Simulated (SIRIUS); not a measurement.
BN

```cif
data_structure
_symmetry_space_group_name_H-M 'P 1'
_symmetry_Int_Tables_number 1
_cell_length_a 2.5022
_cell_length_b 2.5022
_cell_length_c 10.1188
_cell_angle_alpha 90.000
_cell_angle_beta 90.000
_cell_angle_gamma 120.000
_cell_volume 54.87
loop_
_atom_site_label
_atom_site_type_symbol
_atom_site_fract_x
_atom_site_fract_y
_atom_site_fract_z
_atom_site_occupancy
N1 N 0.66667 0.33333 0.00057 1
N2 N 0.33333 0.66667 0.33390 1
N3 N 0.00000 0.00000 0.66724 1
B1 B 0.00000 0.00000 0.00033 1
B2 B 0.66667 0.33333 0.33366 1
B3 B 0.33333 0.66667 0.66700 1
```

Space group R3m; a structure from a database of computed crystals, not necessarily the ambient phase.

Theory: Kohn-Sham DFT of a periodic cell, PBE, all-electron FP-LAPW (SIRIUS 7.12.0).

What can the converged electron density tell about the bonding?

B–N (1.44 Å): the density is about 1.8 e/Å³ at the midpoint.

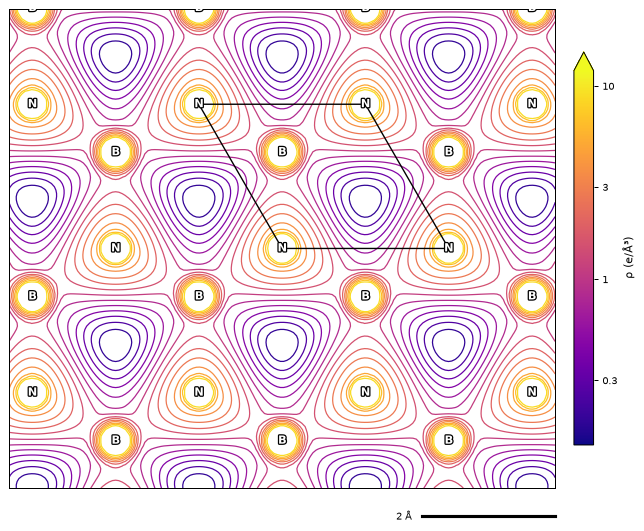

Computed electron density on the (001) plane of the conventional cell. 

The calculation treats all electrons.

Time and hardware: the PBE single point behind this (2 atoms in its input) needed 3.8 min on one thread of Arm Neoverse V1. The host was shared with other jobs, which can slow a run.
